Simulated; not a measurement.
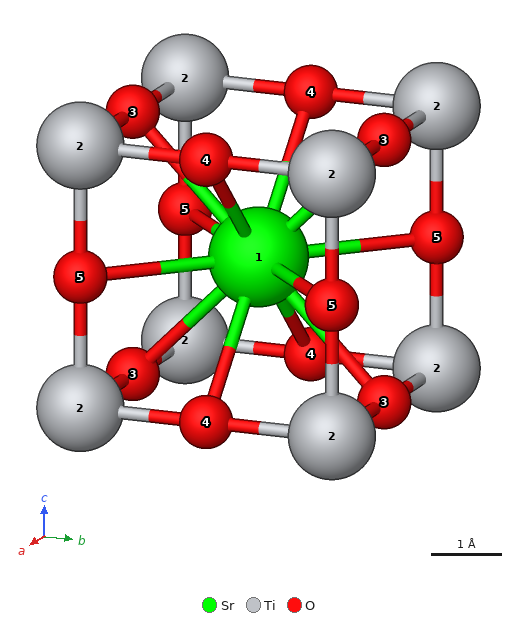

**Figure 1.** The structure as given in the input (ball-and-stick view of the cell of the calculation, seen slightly off an axis; atoms are numbered from 1 in the order of the input).

## Run report: SrTiO$_{3}$, geometry relaxation

The run: geometry relaxation of SrTiO$_{3}$ (5 atoms in the cell). Method and program: DFT PBE, scalar-relativistic, plane waves, PAW, no spin polarisation.

The structure derives from an entry of the Crystallography Open Database. Figures and captions count atoms from 1; the log counts them from 0 in places.

**The input**
```yaml
crystal:
  lattice:
    - [3.9180559439, 0.0, 0.0]
    - [0.0, 3.9180559439, 0.0]
    - [0.0, 0.0, 3.9180559439]
  atoms:
    - { symbol: Sr, position: [0.5, 0.5, 0.5] }
    - { symbol: Ti, position: [0.0, 0.0, 0.0] }
    - { symbol: O, position: [0.5, 0.0, 0.0] }
    - { symbol: O, position: [0.0, 0.5, 0.0] }
    - { symbol: O, position: [0.0, 0.0, 0.5] }
basis:
  ecutwfc: 420
kpoints:
  mp_grid: { grid: [8, 8, 8] }
hamiltonian:
  xc: pbe
scf:
  occupations: { method: fixed }
output:
  forces: true
  stress: true
  eigenvalues: true
relax:
  adjacent_minimum: "off"
  f_tol: 0.002
  max_steps: 60
  cell: { stress_tol: 0.02, p_target: 2.3 }
```

Launched with:
```bash
dft run input.yaml --threads 2 --pin off --max-ram 5120MiB --backend cpu --events-out ev --progress --plain --runs-dir out
```

**Log**
```
Engine: dft, x86_64-unknown-linux-gnu
Pseudopotentials: kind: paw
Pseudopotential: Sr, paw, valence charge 10, recommended cutoff 420 eV (normal), Sr.paw
Pseudopotential: Ti, paw, valence charge 12, recommended cutoff 420 eV (normal), Ti.paw
Pseudopotential: O, paw, valence charge 6, recommended cutoff 420 eV (normal), O.paw
Functional definition: PBE
  parameter kappa = 0.804
  parameter beta = 0.06672455060314922
  exchange = pbe_x(kappa = kappa, mu = beta*pi^2/3)
  correlation = pbe_c(beta = beta)
Crystal: 5 atoms, lattice volume = 60.147 Å³
Basis set: ecut = 420 eV, 1189 PW (Γ), exchange–correlation on 54×54×54 points (8 copies of the dense FFT grid, shifted against one another)
Bands: 25, of which v1, the nominal top of the filled ones, is band 20 counted from 1 (19 counted from 0)
Symmetry: 48 space group operations
Space group: Pm-3m (ITA 221), of the structure as read, at distance tolerance 3.9e-5 Å
k-points: 35 of 512
Non-local potential: Sr, projectors of the file, l = 0: 3, l = 1: 2, l = 2: 2
Non-local potential: Ti, projectors of the file, l = 0: 3, l = 1: 2, l = 2: 3, l = 3: 1
Non-local potential: O, projectors of the file, l = 0: 2, l = 1: 2, l = 2: 1
PAW form: soft (Blöchl's): semilocal exchange-correlation on the pseudo side does not see the compensation charge
PAW one-centre angular grid: Sr, 110 points (default); XC on 64 Gauss nodes
PAW one-centre angular grid: Ti, 590 points (default); XC on 64 Gauss nodes
PAW one-centre angular grid: O, 110 points (default); XC on 64 Gauss nodes
Initial density: superposition of atomic densities (neutral atoms: chi_scale 0, normalization atom), corrected by the library's trained network
Initial wavefunctions: pseudopotential atomic-orbital guess
Functional: x = pbe(κ = 0.804, μ = 0.2195149727645171), c = pbe(β = 0.06672455060314922)
SCF iter   1: F=—  HF=-7754.478049 eV  |F-HF|=—  |Δ(HF+E_count)|=         —  Δρ=2.02e-3  dr2=1.40e-3  ethr=1.77e-3  ⟨swp⟩=4.6  Hψ=3746  notcnv=0  defer=76
preconditioner: auto → Resta (q_TF=auto, 2.549 Å⁻¹)  ε∞=5.6  [insulator: Δε(μ)=1.850 eV  Ē_g=12.186 eV  n_scr=18 (ndim 8)  ℏωp=26.2 eV  f_vac=0.000  ε∞_Penn≈5.6]
SCF iter   2: F=—  HF=-7754.480130 eV  |F-HF|=—  |Δ(HF+E_count)|=   2.08e-3  Δρ=1.10e-3  dr2=3.55e-4  ethr=3.51e-6  ⟨swp⟩=3.3  Hψ=2226  notcnv=0  defer=99
SCF iter   3: F=—  HF=-7754.480174 eV  |F-HF|=—  |Δ(HF+E_count)|=   4.35e-5  Δρ=5.52e-4  dr2=4.20e-5  ethr=8.87e-7  ⟨swp⟩=2.0  Hψ=1234  notcnv=0  defer=96
SCF iter   4: F=—  HF=-7754.480881 eV  |F-HF|=—  |Δ(HF+E_count)|=   7.07e-4  Δρ=1.63e-4  dr2=3.94e-6  ethr=1.05e-7  ⟨swp⟩=2.1  Hψ=1358  notcnv=0  defer=71
SCF iter   5: F=—  HF=-7754.480888 eV  |F-HF|=—  |Δ(HF+E_count)|=   6.63e-6  Δρ=2.52e-5  dr2=1.68e-7  ethr=9.86e-9  ⟨swp⟩=2.3  Hψ=1231  notcnv=0  defer=74
SCF iter   6: F=-7754.480888 eV  HF=-7754.480888 eV  |F-HF|=8.90e-9  |Δ(HF+E_count)|=   2.88e-7  Δρ=5.12e-6  dr2=1.38e-8  ethr=2.50e-10  ⟨swp⟩=11.7  Hψ=4781  notcnv=0
SCF 1 converged in 6 iterations: F = -7754.480888 eV  dr2 = 1.38e-8
  greatest PAW one-centre occupation: 0.999 electrons in one spin orbital (limit 2), on the Ti atom at site 1 (counted from 0), in its partial waves of l = 0
relax step   1: F+E_penalty+E_count = -7754.48088808 eV  Δ(F+E_penalty+E_count) = +0.000e0 eV  max|allowed force component| = 5.206e-30 eV/Å  Δτ_max = 0.0000 Å  P = +2.472 GPa  Ω = 60.147 Å³  (6 SCF iters, dr2 threshold 1.00e-7 eV, accepted)
Crystal: 5 atoms, lattice volume = 60.199 Å³
Initial density: handed on by an earlier stage of this run
Initial wavefunctions: those handed on with the density
iter 1 solved again at ethr=2.09e-8 eV; its pass at ethr=3.10e-3 eV (dr2=8.36e-6 eV) is discarded
SCF iter   1: F=—  HF=-7754.480835 eV  |F-HF|=—  |Δ(HF+E_count)|=         —  Δρ=1.29e-4  dr2=7.54e-6  ethr=2.09e-8  ⟨swp⟩=2.4  Hψ=3806  notcnv=0  defer=36
preconditioner: auto → Resta (q_TF=auto, 2.549 Å⁻¹)  ε∞=5.6  [insulator: Δε(μ)=1.867 eV  Ē_g=12.195 eV  n_scr=18 (ndim 8)  ℏωp=26.2 eV  f_vac=0.000  ε∞_Penn≈5.6]
SCF iter   2: F=—  HF=-7754.481485 eV  |F-HF|=—  |Δ(HF+E_count)|=   6.50e-4  Δρ=7.10e-5  dr2=3.16e-6  ethr=1.89e-8  ⟨swp⟩=2.0  Hψ=1540  notcnv=0  defer=36
SCF iter   3: F=—  HF=-7754.481484 eV  |F-HF|=—  |Δ(HF+E_count)|=   4.76e-7  Δρ=2.23e-5  dr2=2.33e-7  ethr=7.89e-9  ⟨swp⟩=2.3  Hψ=1144  notcnv=0  defer=40
SCF iter   4: F=-7754.481485 eV  HF=-7754.481485 eV  |F-HF|=7.32e-9  |Δ(HF+E_count)|=   6.07e-8  Δρ=7.21e-6  dr2=2.80e-8  ethr=1.85e-10  ⟨swp⟩=8.4  Hψ=4310  notcnv=0
SCF 2 converged in 4 iterations: F = -7754.481485 eV  dr2 = 2.80e-8
relax step   2: F+E_penalty+E_count = -7754.48148454 eV  Δ(F+E_penalty+E_count) = -5.965e-4 eV  max|allowed force component| = 3.879e-30 eV/Å  Δτ_max = 0.0000 Å  P = +2.308 GPa  Ω = 60.199 Å³  energy of the carried Pulay correction = -1.901e-4 eV  (4 SCF iters, dr2 threshold 7.41e-8 eV, accepted)
Initial wavefunctions: pseudopotential atomic-orbital guess (no wavefunctions were taken with the density)
iter 1 solved again at ethr=2.89e-7 eV; its pass at ethr=3.10e-3 eV (dr2=1.15e-4 eV) is discarded
SCF iter   1: F=—  HF=-7754.480969 eV  |F-HF|=—  |Δ(HF+E_count)|=         —  Δρ=3.31e-5  dr2=4.32e-7  ethr=2.89e-7  ⟨swp⟩=3.9  Hψ=6183  notcnv=0  defer=96
preconditioner: auto → Resta (q_TF=auto, 2.549 Å⁻¹)  ε∞=5.6  [insulator: Δε(μ)=1.868 eV  Ē_g=12.199 eV  n_scr=18 (ndim 8)  ℏωp=26.2 eV  f_vac=0.000  ε∞_Penn≈5.6]
SCF iter   2: F=—  HF=-7754.481618 eV  |F-HF|=—  |Δ(HF+E_count)|=   6.49e-4  Δρ=2.98e-5  dr2=4.99e-7  ethr=1.08e-9  ⟨swp⟩=3.0  Hψ=1729  notcnv=0  defer=88
SCF iter   3: F=—  HF=-7754.481618 eV  |F-HF|=—  |Δ(HF+E_count)|=   7.42e-8  Δρ=1.13e-5  dr2=4.68e-8  ethr=1.08e-9  ⟨swp⟩=2.0  Hψ=962  notcnv=0  defer=88
SCF iter   4: F=—  HF=-7754.481618 eV  |F-HF|=—  |Δ(HF+E_count)|=   4.87e-9  Δρ=5.66e-6  dr2=9.66e-9  ethr=1.17e-10  ⟨swp⟩=1.7  Hψ=870  notcnv=0  defer=88
SCF iter   5: F=—  HF=-7754.481618 eV  |F-HF|=—  |Δ(HF+E_count)|=   5.02e-9  Δρ=8.72e-7  dr2=3.36e-10  ethr=2.42e-11  ⟨swp⟩=2.7  Hψ=1546  notcnv=0  defer=88
SCF iter   6: F=—  HF=-7754.481618 eV  |F-HF|=—  |Δ(HF+E_count)|=  3.27e-11  Δρ=4.75e-7  dr2=7.30e-11  ethr=1.00e-12  ⟨swp⟩=2.5  Hψ=1255  notcnv=0  defer=88
SCF iter   7: F=—  HF=-7754.481618 eV  |F-HF|=—  |Δ(HF+E_count)|=  6.37e-12  Δρ=2.72e-7  dr2=2.51e-11  ethr=1.00e-12  ⟨swp⟩=1.0  Hψ=840  notcnv=0  defer=88
SCF iter   8: F=-7754.481618 eV  HF=-7754.481618 eV  |F-HF|=0.00e0  |Δ(HF+E_count)|=    0.00e0  Δρ=1.46e-7  dr2=7.64e-12  ethr=1.00e-12  ⟨swp⟩=11.8  Hψ=5553  notcnv=0
SCF 3 converged in 8 iterations: F = -7754.481618 eV  dr2 = 7.64e-12
relax step   3: F+E_penalty+E_count = -7754.48161763 eV  Δ(F+E_penalty+E_count) = -1.331e-4 eV  max|allowed force component| = 3.888e-30 eV/Å  Δτ_max = 0.0000 Å  P = +2.314 GPa  Ω = 60.199 Å³  stress off target by 1.36e-2 GPa  SCF on the basis re-selected at this cell (its energy is not comparable with the rows above)  (8 SCF iters)
```

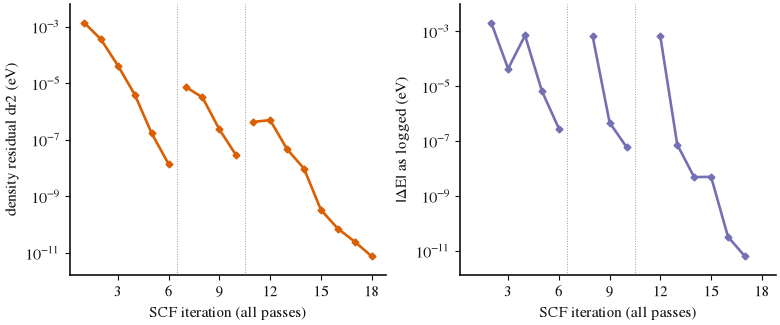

**Figure 2.** Convergence of the self-consistent field: density residual dr2 and size of the energy change against the SCF iteration. The dotted lines part the SCF passes of the relaxation: geometry steps, rejected trials and re-solves on a re-selected basis. The passes take 6, 4 and 8 iterations.

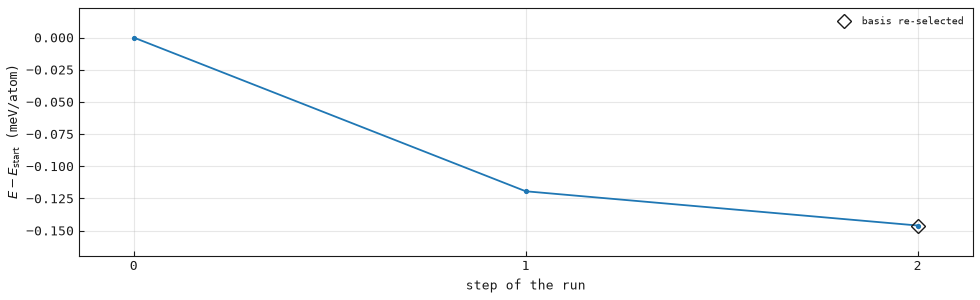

**Figure 3.** Progress of the relaxation, step by step (the first geometry is step 0 here and step 1 in the log). Over 1 geometry step the energy falls by 0.1 meV per atom. With the target pressure of 2.3 GPa, the enthalpy E + pV changes by +0.0 meV per atom. All forces vanish by symmetry, so only the cell relaxes. Pressure: 2.47 GPa at the start and 2.31 GPa at the end. No atom moves by more than 0.005 Å relative to the cell. The volume changes by +0.1 %, with a = b = c 3.918 → 3.919 Å (0.0 %). The space group stays Pm-3m (No. 221). A last SCF at the same geometry on a re-selected plane-wave basis shifts the energy by next to nothing (0.0 meV per atom).

```
basis re-selected at this cell: Δ(F+E_penalty+E_count) = -1.331e-4 eV, ΔP = +0.005 GPa vs the last step (what re-selecting the basis moved, of the pressure what is left beyond the Pulay correction that the steps carried, after the strain that the cell walked since its last selection, with what the two solves' SCF thresholds leave and, on support functions, any second-order correction that the steps lacked; it is no measure of the basis error at this ecutwfc). This SCF's stress stands 1.36e-2 GPa from its target on what of the cell is left free (relax.cell.stress_tol is 2.00e-2 GPa) and its largest allowed force component is 3.89e-30 eV/Å (relax.f_tol is 2.00e-3 eV/Å): within both
SCF converged after 8 iterations
Free energy (F): -7754.481618 eV
Harris-Foulkes:  -7754.481618 eV  (|F-HF|=0.00e0)
Internal energy: -7754.481618 eV  (E = F + TS)
E sigma→0 (E₀):  -7754.481618 eV
Fermi energy:    9.840704 eV
--- Per-component energies (eV) ---
  E_band       = -210.910681
  E_kinetic    = 1047.275987
  E_local      = -2397.965684  (includes V_loc(G=0)·N_el)
  E_nonlocal   = 347.938525
  E_hartree    = 839.022257
  E_xc         = -496.350148
  E_vxc        = -572.085378  (∫ρ·V_xc dr)
  E_paw        = -4213.583770  (= ΣΔE_a)
  E_vpaw       = -314.126028  (= ΣTr[D̂ρ^β])
  E_aug_tail   = 0.007403  (compensation charges beyond the density's cutoff)
  E_ewald      = -2880.826188
  E_smearing   = -0.000000  (= −TS)
  E_closure    = -0.000000  (closes the sum)
  Σ components = -7754.481618   (vs F -7754.481618, Δ=0.00e0)
--- Forces (eV/Å), atoms counted from 1 ---
  atom   1  Sr    -0.00000000     0.00000000     0.00000000
  atom   2  Ti    -0.00000000     0.00000000     0.00000000
  atom   3  O      0.00000000    -0.00000000     0.00000000
  atom   4  O      0.00000000    -0.00000000    -0.00000000
  atom   5  O      0.00000000    -0.00000000     0.00000000
  max |Σ_I F_I| component: 4.22e-30 eV/Å
--- Stress (GPa, compression-positive) ---
        2.313553       0.000000      -0.000000
        0.000000       2.313553       0.000000
       -0.000000       0.000000       2.313553
  P = ⅓ Tr σ = 2.3136 GPa (23.136 kbar)
--- Band table (eV; the first three rows and the last of 35) ---
  k-point 0: bands = ["-46.5961", "-22.9059", "-22.8506", "-22.8506", "-22.8506", "-7.5367", "-6.5628", "-6.5628", "-4.8980", "-4.8980", "-4.8980", "7.0385", "7.0385", "7.0385", "8.6874", "8.6874", "8.6874", "9.4904", "9.4904", "9.4904", "11.7082", "11.7082", "11.7082", "14.1120", "14.1120"]
  k-point 1: bands = ["-46.5960", "-22.9284", "-22.8502", "-22.8502", "-22.8347", "-7.5412", "-6.5682", "-6.5573", "-4.8914", "-4.8914", "-4.7962", "6.8376", "7.0294", "7.0294", "8.4889", "8.4889", "8.5546", "9.0220", "9.3932", "9.3932", "11.7308", "12.0511", "12.0511", "14.1148", "14.5713"]
  k-point 2: bands = ["-46.5955", "-22.9666", "-22.8492", "-22.8492", "-22.8120", "-7.5999", "-6.5439", "-6.4932", "-4.8753", "-4.8753", "-4.5829", "6.3325", "7.0137", "7.0137", "8.0607", "8.0607", "8.1903", "8.2629", "9.2519", "9.2519", "11.7866", "12.7450", "12.7450", "14.1196", "15.3995"]
  k-point 34: bands = ["-46.5926", "-22.9117", "-22.9117", "-22.9117", "-22.8479", "-6.2182", "-6.2182", "-6.2182", "-5.1529", "-5.1529", "-5.1529", "5.2434", "5.7206", "5.7206", "6.1500", "6.1500", "6.1500", "9.8407", "9.8407", "9.8407", "14.2617", "14.2617", "14.2617", "16.7767", "16.7767"]
--- Relaxed structure (2 steps of the walk, 2 accepted, 1 SCFs on fresh bases) ---
  F+E_penalty+E_count = -7754.48161763 eV   max|allowed force component| = 3.888e-30 eV/Å   (the final SCF, on the basis selected at the relaxed cell)
  cell:  # Å, volume = 60.1994 Å³
    - [3.919200435799429, 1.6049416203226965e-35, 1.6049416203226965e-35]
    - [3.209883240645393e-35, 3.919200435799429, 0.0]
    - [-3.209883240645393e-35, 0.0, 3.919200435799429]
  atoms:
    - { symbol: Sr, position: [0.5, 0.5, 0.5] }
    - { symbol: Ti, position: [-6.240411787680085e-38, -1.7601161452431008e-38, -8.800580726215504e-39] }
    - { symbol: O, position: [0.5, -9.600633519507607e-39, 7.200475139631123e-39] }
    - { symbol: O, position: [1.1360749664750963e-37, 0.5, 7.200475139630867e-39] }
    - { symbol: O, position: [6.560432904996993e-38, -1.600105586584637e-39, 0.5] }
```

**Trajectory as extended XYZ (Å, eV, eV/Å), 3 frames, from step=1 to step=3**
```
5
Lattice="3.9181 0.0000 0.0000 0.0000 3.9181 0.0000 0.0000 0.0000 3.9181" Properties=species:S:1:pos:R:3:forces:R:3 step=1 energy=-7754.48089 pressure_GPa=2.47
Sr    1.9590    1.9590    1.9590    0.0000   0.0000   0.0000
Ti    0.0000    0.0000    0.0000    0.0000   0.0000   0.0000
O     1.9590    0.0000    0.0000    0.0000   0.0000   0.0000
O     0.0000    1.9590    0.0000    0.0000   0.0000   0.0000
O     0.0000    0.0000    1.9590    0.0000   0.0000   0.0000
5
Lattice="3.9192 0.0000 0.0000 0.0000 3.9192 0.0000 0.0000 0.0000 3.9192" Properties=species:S:1:pos:R:3:forces:R:3 step=2 energy=-7754.48149 pressure_GPa=2.31
Sr    1.9596    1.9596    1.9596    0.0000   0.0000   0.0000
Ti    0.0000    0.0000    0.0000    0.0000   0.0000   0.0000
O     1.9596    0.0000    0.0000    0.0000   0.0000   0.0000
O     0.0000    1.9596    0.0000    0.0000   0.0000   0.0000
O     0.0000    0.0000    1.9596    0.0000   0.0000   0.0000
5
Lattice="3.9192 0.0000 0.0000 0.0000 3.9192 0.0000 0.0000 0.0000 3.9192" Properties=species:S:1:pos:R:3:forces:R:3 step=3 energy=-7754.48162 pressure_GPa=2.31
Sr    1.9596    1.9596    1.9596    0.0000   0.0000   0.0000
Ti    0.0000    0.0000    0.0000    0.0000   0.0000   0.0000
O     1.9596    0.0000    0.0000    0.0000   0.0000   0.0000
O     0.0000    1.9596    0.0000    0.0000   0.0000   0.0000
O     0.0000    0.0000    1.9596    0.0000   0.0000   0.0000
```

**Summary**

- outcome: converged
- space group (tolerance 0.01 Å): Pm-3m (221)
- electrons treated: 40
- free energy: −7754.4816 eV
- Fermi energy: 9.841 eV
- gap on the k-point mesh: 1.87 eV
- pressure: 2.31 GPa
- final volume: 60.20 Å³
- largest force (length of the vector) at the end: under 0.001 eV/Å
- final cell: a = 3.919 Å, b = 3.919 Å, c = 3.919 Å, α = 90.00°, β = 90.00°, γ = 90.00°
- hardware: 2 threads of Intel Xeon @ 2.70GHz, 189 GiB of memory available, shared host
- wall time: 9 s (CPU time 16 s)
- peak memory: 0.4 GiB
